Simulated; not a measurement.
# Si_Ga in Ga2O3 (C2/m), charge −1, part 2 of 2

How does the lattice of Ga2O3 (C2/m) respond to Si_Ga at charge −1, and which states lie at the filling edge? The model is a cell of 120 host atoms with 1 Ga taken out and 1 Si put in.

Plane-wave PAW DFT, r2SCAN; relaxation and single points of a defect supercell at fixed charge in a uniform background.

So far: The starting structure; Relaxing the atoms, r2SCAN.

### Step 2. Relaxing the atoms, r2SCAN (continued)

Level of this step: plane-wave PAW DFT, r2SCAN; relaxation of all atoms of a defect supercell at fixed charge in a uniform background; PAW set soft_1.

Step by step:

| step | energy less that of the first step (eV) | largest force component (eV/Å) |
| --- | --- | --- |
| 1 | 0.0000 | 4.0433 |
| 2 | -2.8680 | 3.6464 |
| 3 | -4.7454 | 1.6121 |
| 4 | -5.0259 | 0.2454 |
| 5 | -5.0362 | 0.1254 |
| 6 | -5.0409 | 0.0294 |
| 7 | -5.0410 | 0.0169 |

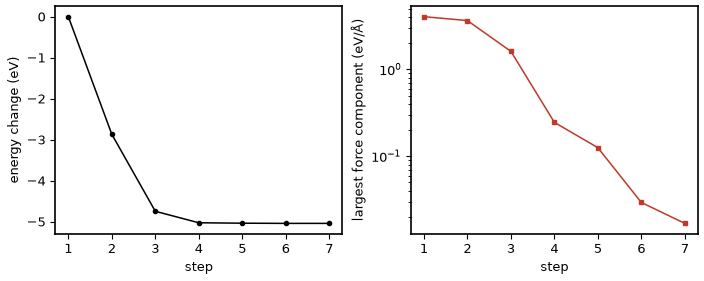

Energy and largest force along the relaxation.

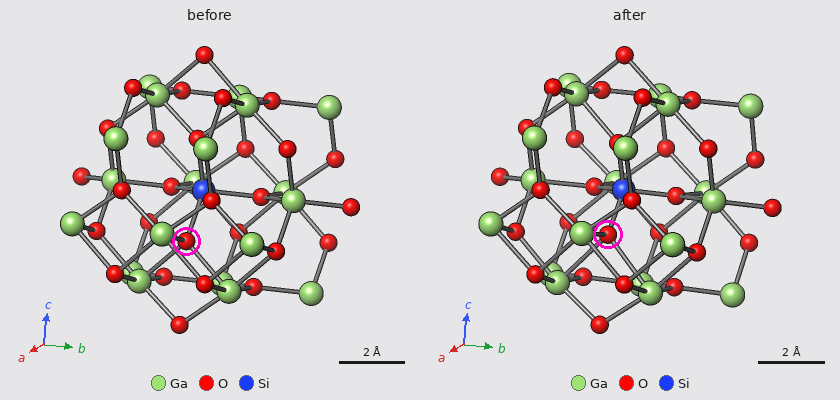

Before and after: the atoms that start within 5 Å of the centre. O56, which moves most, is ringed if it is among them.

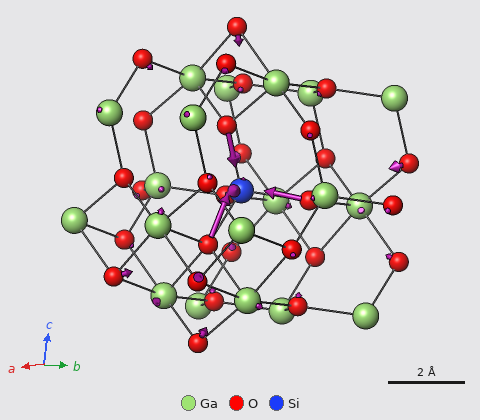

Displacements in the relaxation from the typed sites near the centre, exaggerated, the mean shift taken out; the longest in the cell stands for 0.23 Å.

The atoms that moved most (Å, from the sites as typed, ahead of the random displacement, the mean shift of all atoms taken out):

| atom | dx | dy | dz | length |
| --- | --- | --- | --- | --- |
| O56 | -0.119 | 0.008 | 0.196 | 0.230 |
| O50 | 0.099 | 0.154 | 0.039 | 0.187 |
| O90 | 0.098 | -0.149 | 0.041 | 0.183 |
| O78 | -0.042 | 0.000 | -0.169 | 0.174 |
| O19 | 0.076 | 0.024 | -0.011 | 0.080 |
| O99 | 0.075 | -0.019 | -0.011 | 0.078 |
| O58 | -0.042 | -0.004 | 0.042 | 0.060 |
| O94 | -0.045 | -0.035 | 0.013 | 0.058 |

The largest force component ends at 0.0169 eV/Å, within the tolerance of 0.02 eV/Å. The energy fell by 5.04 eV, counted from the randomly displaced start.

Neighbours of Si48 at the end:

| atom | distance (Å) |
| --- | --- |
| O78 | 1.645 |
| O50 | 1.653 |
| O90 | 1.654 |
| O56 | 1.658 |
| Ga88 | 3.020 |
| Ga8 | 3.021 |
| Ga42 | 3.272 |
| O59 | 3.290 |
| Ga104 | 3.295 |
| Ga64 | 3.296 |
| O60 | 3.302 |
| O100 | 3.306 |
| Ga81 | 3.347 |
| Ga41 | 3.347 |

### Step 3. Levels and charges at this geometry

Defect states can disperse in a cell of this size, so the energy is taken again at a 2×2×2 shifted mesh, on the relaxed structure. This run also reports how far each state near the gap is spread.

The sampling is now a 2×2×2 shifted mesh.

qm1.point/input.yaml reads:

```yaml
crystal:
  checkpoint: "../qm1.relax.run"
  host: checkpoint
total_charge: -1
basis:
  ecutwfc: 500
  xc_grid: 2
hamiltonian:
  xc: r2scan
  pseudopotentials: { kind: paw, paw: { folder: soft_1 } }
kpoints:
  mp_grid: { grid: [2, 2, 2], shift: [0.5, 0.5, 0.5] }
scf:
  occupations: { method: fermi_dirac, width: 0.01 }
  max_iter: 80
output:
  forces: true
  eigenvalues: true
  charged_corrections:
    epsilon: [4.07, 4.18, 4.18]
    static_epsilon: [[11.02, 0.0, -0.83], [0.0, 10.83, 0.0], [-0.83, 0.0, 13.62]]
    defect_position: [0.590524, 0.5, 0.397404]
  eigenstates: { localisation: true }
  populations: true
  band_densities: [{ bands: [v1, v1] }, { bands: [c1, c1] }]
  write_density: true
  write_potential: true
  volumetric_format: npy
  elf: true
checkpoint:
  read: "../qm1.relax.run"
  write: "../qm1.point.run"
  compress: false
  write_wavefunctions: false
  write_every: 100000
```

Run with:

```
$ dft run input.yaml --threads 32 --pin off --max-ram 56524MiB --backend cuda --events-out ev --progress --plain --runs-dir out --max-vram 78GiB
```

Numbers of over 12 decimals in the logs are rounded to 6 here.

Output:

```text
crystal.checkpoint: the structure is that of <dir>, a `relax` run, at its step 7: its result, under r2scan at a charge of -1 e; 120 atoms read, 0 with a starting moment; crystal.structure_sha256 for t [...]
[...]
Crystal: 120 atoms, lattice volume = 1260.180 Å³
Basis set: ecut = 500 eV, 32007 PW (Γ), exchange–correlation on 180×144×180 points (8 copies of the dense FFT grid, shifted against one another)
Bands: 644, of which v1, the nominal top of the filled ones, is band 524 counted from 1 (523 counted from 0)
[...]
SCF iter   2: F=—  HF=-219772.654292 eV  |F-HF|=—  |Δ(HF+E_count)|=   6.80e-6  Δρ=2.80e-4  dr2=2.48e-4  dr2_τ=1.85e-5  ethr=7.87e-8  ⟨swp⟩=1.0  Hψ=2576  notcnv=0
[...]
SCF iter   4: F=—  HF=-219772.658734 eV  |F-HF|=—  |Δ(HF+E_count)|=   4.44e-3  Δρ=9.38e-6  dr2=8.40e-7  dr2_τ=5.49e-8  ethr=5.85e-10  ⟨swp⟩=2.0  Hψ=4539  notcnv=0
SCF iter   5: F=-219772.658735 eV  HF=-219772.658735 eV  |F-HF|=4.51e-8  |Δ(HF+E_count)|=   5.03e-7  Δρ=3.18e-6  dr2=9.59e-8  dr2_τ=6.53e-9  ethr=9.54e-12  ⟨swp⟩=6.0  Hψ=15364  notcnv=0
SCF 1 converged in 5 iterations: F = -219772.658735 eV  dr2 = 9.59e-8
[...]
SCF converged after 5 iterations
[...]
--- Löwdin populations: 120 sites ---
[...]
spilling = 0.002832 (of n_electrons = 1048.000000)
--- Band densities, each state counted as filled ---
[...]
```

Run time: 8 s. Hardware: 1 × NVIDIA GB200 with 32 threads of Arm Neoverse V2, shared host; peak memory 3.9 GiB; 77 s of CPU time.

Under r2SCAN at a 2×2×2 shifted mesh the largest force component on this structure is 0.03 eV/Å.

States next to the filling edge at the first k-point, on the run's own zero (eigenstates.tsv). The participation number counts the atoms that a state is spread over, of 120; bands count from 0.

| spin | band | energy (eV) | occupation | participation | largest share on | share |
| --- | --- | --- | --- | --- | --- | --- |
| both | 518 | 7.478 | 2.00 | 43.8 | O9 | 0.05 |
| both | 519 | 7.509 | 2.00 | 11.6 | O11 | 0.15 |
| both | 520 | 7.537 | 2.00 | 23.7 | O72 | 0.07 |
| both | 521 | 7.548 | 2.00 | 29.7 | O12 | 0.06 |
| both | 522 | 7.578 | 2.00 | 53.6 | O39 | 0.04 |
| both | 523 | 11.495 | 2.00 | 117.4 | Ga68 | 0.01 |
| both | 524 | 12.300 | 0.00 | 114.2 | Ga68 | 0.02 |
| both | 525 | 12.475 | 0.00 | 113.8 | Ga88 | 0.02 |
| both | 526 | 13.127 | 0.00 | 111.4 | Ga68 | 0.02 |
| both | 527 | 13.448 | 0.00 | 99.9 | Ga68 | 0.03 |
| both | 528 | 13.552 | 0.00 | 100.1 | Ga46 | 0.02 |

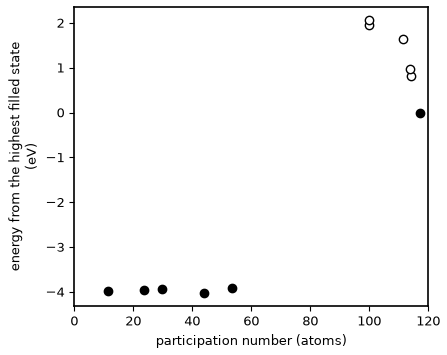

States next to the filling edge at the first k-point: energy against spread. Filled marks are occupied, open marks empty.

Under r2SCAN at the first k-point of a 2×2×2 shifted mesh, the highest filled state is spread over 117 of 120 atoms, and the lowest empty one, 0.81 eV above it, is spread over 114 of 120 atoms.

From the caveats of place-levels on the r2SCAN run of this state at a 2×2×2 shifted mesh, each cut to its opening words:

- charge −1: it parts from the run at its places by a charge that spreads by about 5.7 Å along one vector (2.1 Å or more is wide), by its potential at epsilon [4.07, 4.18, [...]
- charge −1: a band-filling correction moves a carrier to the host's band edge, which changes its energy by -1.429 eV
- charge −1: its alignment with the host at atomic sites is doubtful: the mean over the far sites moves by -0.0691 eV from their farther parts to their nearer, more than [...]
- charge −1: its displacements don't fall off away from the defect: farther atoms stand 0.013 Å off the host's places

### Step 4. Summary of results

```yaml
charge: −1
total_moment: none, the run has no spin polarisation
energy_gained_in_the_first_finished_relaxation_of_this_state_as_set_up: 5.04 eV, from the randomly displaced start
largest_displacement_from_the_ideal_sites: 0.23 Å
neighbours_of_si48: O 1.64, O 1.65, O 1.65, O 1.66, Ga 3.02, Ga 3.02 Å
move_of_si48_off_its_site: 0.02 Å
highest_filled_state_at_the_first_k_point: spread over 117 of 120 atoms
lowest_empty_state_at_the_first_k_point: 0.81 eV above it, spread over 114 of 120 atoms
```

**Reading.** At charge −1 the cell relaxes by 5.04 eV from its start (a figure that depends in part on that start) in its first finished relaxation; after the last one (r2SCAN) atoms stand up to 0.23 Å from the ideal sites; at the first k-point the highest filled state is spread over 117 of 120 atoms and the lowest empty one lies 0.81 eV above it. place-levels (r2SCAN) holds charge −1 at 0 μB (lowest) and 2 μB (0.94 eV over the lowest), and puts (0/−1) at 3.04 eV (with band filling) (no change of the lowest state) above the valence top, with a gap of 3.04 eV. The energy fell by 5.041 eV from the randomly displaced start; against the sites as typed, O56 ends farthest off, by 0.23 Å, once the mean shift is taken out. Against a neutral run at the same places, place-levels reads the difference in charge as wide (5.75 Å where it is widest against the cell, wide from 2.06 Å); the carrier so read can be that of either run. Under r2SCAN at a 2×2×2 shifted mesh, the place-levels run that reads this state adds a band-filling term of -1.43 eV, which it does where it finds carriers beyond a band edge of the host. Keep in mind: r2SCAN makes the gap too small and tends to spread out bound carriers.

[Logs are printed without paths, hosts, clocks, repeated set-up lines and the standing remarks that a program may print on its own settings, such as how far it seeks lower states.]

[Hosts, paths, dates, database ids (printed as entryN), source tags and the programs' standing remarks are cut or masked in the printed files.]

[A defect's name tells the site on which it was built; relaxed atoms can leave that site.]

[For some hosts the program warned that the k-mesh of the response run may be too coarse for force constants and the static dielectric constant; such warnings are not shown here.]
